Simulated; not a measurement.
# Single-point calculation, with input and output: LiHF2 (charge −0.5)

The run: single-point calculation of LiHF2 (4 atoms in the cell, total charge −0.5). Method and program: DFT PBE, scalar-relativistic, plane waves, PAW, no spin polarisation.

The structure derives from a Materials Project entry. Figures and captions count atoms from 1; the log counts them from 0 in places.

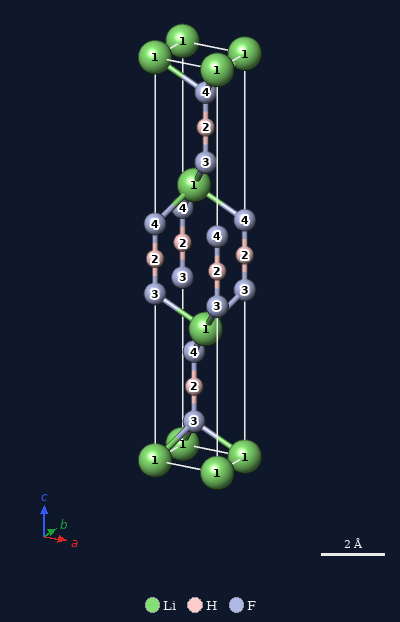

Fig. 1: The structure (ball-and-stick view of the cell 3 times as large as that of the calculation, set on its symmetry axes, seen slightly off an axis; atoms are numbered from 1 in the order of the input). Near neighbours in the crystal (not all of them lie inside the picture): Li has 6 F at 1.99 Å; H has 2 F at 1.14 Å; F has 1 H at 1.14 Å and 3 Li at 1.99 Å.

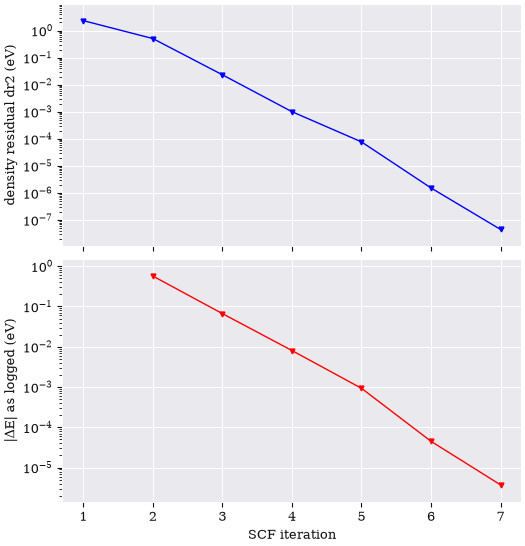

Fig. 2: Convergence of the self-consistent field: density residual dr2 and size of the energy change against the SCF iteration. The residual falls at every step.

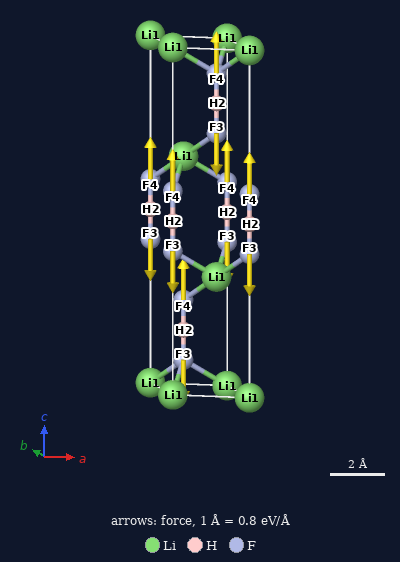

Fig. 3: Forces on the atoms as yellow arrows (ball-and-stick view of the cell 3 times as large as that of the calculation, set on its symmetry axes, seen slightly off an axis; atoms are numbered from 1 in the order of the input). The largest act on F3, F4 (1.28 eV/Å). The geometry is not a stationary point of this energy.

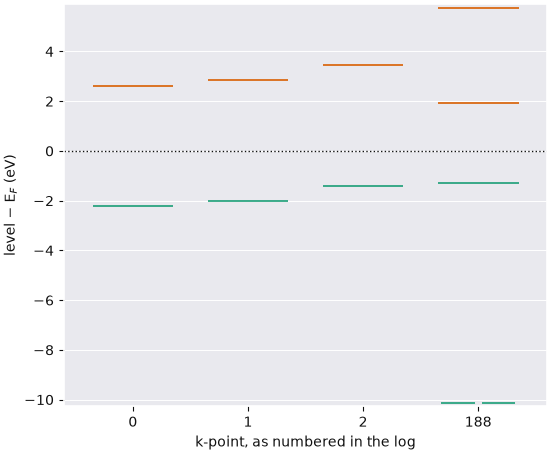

Fig. 4: Kohn–Sham levels near the Fermi level (dotted) at the few k-points that the log prints; levels within 0.02 eV of each other stand side by side. The system is metallic on the full mesh.

These pictures come from the run below.

## Input file
```yaml
crystal:
  lattice:
    - [1.4669835874, 0.8469633691, 4.3666887241]
    - [-1.4669835874, 0.8469633691, 4.3666887241]
    - [0.0, -1.6939267382, 4.3666887241]
  atoms:
    - { symbol: Li, position: [0.0, 0.0, 0.0] }
    - { symbol: H, position: [0.5, 0.5, 0.5] }
    - { symbol: F, position: [0.41330188, 0.41330188, 0.41330188] }
    - { symbol: F, position: [0.58669812, 0.58669812, 0.58669812] }
total_charge: -0.5
basis:
  ecutwfc: 420
  fft_grid_basis: typed
kpoints:
  mp_grid: { grid: [12, 12, 12] }
hamiltonian:
  xc: pbe
scf:
  occupations: { method: gaussian, width: 0.05 }
output:
  forces: true
  stress: true
  eigenvalues: true
  bader: true
  write_density: true
  volumetric_format: npy
```

Launched with:
```bash
dft run input.yaml --threads 1 --pin off --max-ram 2560MiB --backend cpu --events-out ev --progress --plain --runs-dir out
```

## Log
```
Engine: dft, x86_64-unknown-linux-gnu
Pseudopotentials: kind: paw
Pseudopotential: Li, paw, valence charge 3, recommended cutoff 420 eV (normal), Li.paw
Pseudopotential: H, paw, valence charge 1, recommended cutoff 420 eV (normal), H.paw
Pseudopotential: F, paw, valence charge 7, recommended cutoff 420 eV (normal), F.paw
Functional definition: PBE
  parameter kappa = 0.804
  parameter beta = 0.06672455060314922
  exchange = pbe_x(kappa = kappa, mu = beta*pi^2/3)
  correlation = pbe_c(beta = beta)
Crystal: 4 atoms, lattice volume = 32.553 Å³
Basis set: ecut = 420 eV, 645 PW (Γ), exchange–correlation on 64×64×64 points (8 copies of the dense FFT grid, shifted against one another)
Bands: 14, of which v1, the nominal top of the filled ones, is band 9 counted from 1 (8 counted from 0)
Symmetry: 12 space group operations
Space group: R-3m (ITA 166), of the structure as read, at distance tolerance 3.2e-5 Å
k-points: 189 of 1728
Non-local potential: Li, projectors of the file, l = 0: 3, l = 1: 2, l = 2: 1
Non-local potential: H, projectors of the file, l = 0: 2, l = 1: 1
Non-local potential: F, projectors of the file, l = 0: 2, l = 1: 2, l = 2: 1
PAW form: soft (Blöchl's): semilocal exchange-correlation on the pseudo side does not see the compensation charge
PAW one-centre angular grid: Li, 110 points (default); XC on 64 Gauss nodes
PAW one-centre angular grid: H, 110 points (default); XC on 64 Gauss nodes
PAW one-centre angular grid: F, 110 points (default); XC on 64 Gauss nodes
Initial density: superposition of atomic densities (neutral atoms scaled as one to the charged cell's electrons: chi_scale 0, normalization atom), corrected by the library's trained network
Initial wavefunctions: pseudopotential atomic-orbital guess
Functional: x = pbe(κ = 0.804, μ = 0.2195149727645171), c = pbe(β = 0.06672455060314922)
SCF iter   1: F=—  HF=-1837.254783 eV  |F-HF|=—  |Δ(HF+E_count)|=         —  Δρ=9.95e-2  dr2=2.33e0  ethr=1.77e-3  ⟨swp⟩=5.7  Hψ=14394  notcnv=0
preconditioner: auto → LDOS  [metal: Δε(μ)=0.016 eV  Ē_g=16.153 eV  σ=0.050 eV  W_gap=0.17  n_scr=2 (ndim 8)  ℏωp=23.0 eV  f_vac=0.089  D(μ)=0.77/eV (n_scr^D=2)  β→1.0]
SCF iter   2: F=—  HF=-1836.685054 eV  |F-HF|=—  |Δ(HF+E_count)|=   5.70e-1  Δρ=6.11e-2  dr2=5.07e-1  ethr=1.77e-3  ⟨swp⟩=2.8  Hψ=6734  notcnv=0  defer=121
SCF iter   3: F=—  HF=-1836.618416 eV  |F-HF|=—  |Δ(HF+E_count)|=   6.66e-2  Δρ=8.21e-3  dr2=2.33e-2  ethr=1.77e-3  ⟨swp⟩=2.3  Hψ=5015  notcnv=0  defer=121
SCF iter   4: F=—  HF=-1836.626485 eV  |F-HF|=—  |Δ(HF+E_count)|=   8.07e-3  Δρ=1.85e-3  dr2=1.01e-3  ethr=1.26e-4  ⟨swp⟩=2.1  Hψ=4707  notcnv=0  defer=121
SCF iter   5: F=—  HF=-1836.627417 eV  |F-HF|=—  |Δ(HF+E_count)|=   9.32e-4  Δρ=4.21e-4  dr2=7.74e-5  ethr=5.48e-6  ⟨swp⟩=2.0  Hψ=4256  notcnv=0  defer=121
SCF iter   6: F=—  HF=-1836.627462 eV  |F-HF|=—  |Δ(HF+E_count)|=   4.50e-5  Δρ=8.05e-5  dr2=1.54e-6  ethr=4.18e-7  ⟨swp⟩=2.2  Hψ=3762  notcnv=0  defer=121
SCF iter   7: F=-1836.627466 eV  HF=-1836.627466 eV  |F-HF|=1.61e-8  |Δ(HF+E_count)|=   3.73e-6  Δρ=1.00e-5  dr2=4.51e-8  ethr=5.41e-10  ⟨swp⟩=8.7  Hψ=13202  notcnv=0
SCF 1 converged in 7 iterations: F = -1836.627466 eV  dr2 = 4.51e-8
  greatest PAW one-centre occupation: 1.000 electrons in one spin orbital (limit 2), on the Li atom at site 0 (counted from 0), in its partial waves of l = 0
SCF converged after 7 iterations
Free energy (F): -1836.627466 eV
Harris-Foulkes:  -1836.627466 eV  (|F-HF|=1.61e-8)
Internal energy: -1836.626482 eV  (E = F + TS)
E sigma→0 (E₀):  -1836.626974 eV
Entropy (-TS):   -0.000984 eV (-0.246 meV/atom)
Fermi energy:    9.226219 eV
--- Per-component energies (eV) ---
  E_band       = -195.593776
  E_kinetic    = 458.646852
  E_local      = -1350.855321  (includes V_loc(G=0)·N_el)
  E_nonlocal   = 115.945270
  E_hartree    = 482.127707
  E_xc         = -184.411007
  E_vxc        = -236.787251  (∫ρ·V_xc dr)
  E_paw        = -423.729029  (= ΣΔE_a)
  E_vpaw       = -146.802700  (= ΣTr[D̂ρ^β])
  E_aug_tail   = 0.003490  (compensation charges beyond the density's cutoff)
  E_ewald      = -934.354444
  E_smearing   = -0.000984  (= −TS)
  E_closure    = 0.000000  (closes the sum)
  E_deformation_potential = -5.767536  (in the stress; not in F)
  Σ components = -1836.627466   (vs F -1836.627466, Δ=0.00e0)
--- Forces (eV/Å), atoms counted from 1 ---
  atom   1  Li    -0.00000000    -0.00000000    -0.00000000
  atom   2  H      0.00000000     0.00000000     0.00000000
  atom   3  F      0.00000000     0.00000000    -1.27615785
  atom   4  F     -0.00000000    -0.00000000     1.27615785
  max |Σ_I F_I| component: 4.44e-16 eV/Å
--- Stress (GPa, compression-positive) ---
        7.836872       0.000000       0.000000
        0.000000       7.836872      -0.000000
        0.000000      -0.000000      12.853761
  P = ⅓ Tr σ = 9.5092 GPa (95.092 kbar)
--- Band table (eV; the first three rows and the last of 189) ---
  k-point 0: bands = ["-41.6856", "-22.0111", "-20.5505", "-6.7460", "-1.2989", "-1.2989", "-1.1774", "-1.1129", "-1.1129", "7.0040", "11.8283", "15.8152", "17.5649", "19.0255"]
  k-point 1: bands = ["-41.6835", "-21.9893", "-20.5404", "-6.7103", "-1.5102", "-1.3288", "-1.2726", "-1.1378", "-1.1084", "7.2312", "12.0595", "15.7231", "17.4639", "18.9328"]
  k-point 2: bands = ["-41.6779", "-21.9287", "-20.5130", "-6.6124", "-1.9959", "-1.5097", "-1.4074", "-1.2085", "-1.1671", "7.8296", "12.6872", "15.4212", "17.2475", "18.5250"]
  k-point 188: bands = ["-41.6854", "-21.7449", "-20.9121", "-5.6067", "-2.7679", "-1.4948", "-1.4948", "-0.9034", "-0.9034", "7.9562", "11.1511", "14.9822", "18.6372", "18.6372"]
--- Bader charges: 4 sites ---
  site symbol  charge [e]  shift [e]
     0     Li      0.8818     0.0010
     1      H      0.6889     0.0033
     2      F     -1.0354     0.0021
     3      F     -1.0353     0.0021
  estimated error of the sums over rays = 5.2e-4 e
```

## Key numbers

```csv
quantity,value
outcome,converged
space group (tolerance 0.01 Å),R-3m (166)
electrons treated,18.500
free energy,−1836.6275 eV
Fermi energy,9.226 eV
gap on the k-point mesh,none (metallic)
pressure,9.51 GPa
largest force (length of the vector),1.276 eV/Å
hardware,"1 thread of Intel Xeon (Granite Rapids), 192 GiB of memory available, shared host"
wall time,22 s
peak memory,0.42 GiB
```
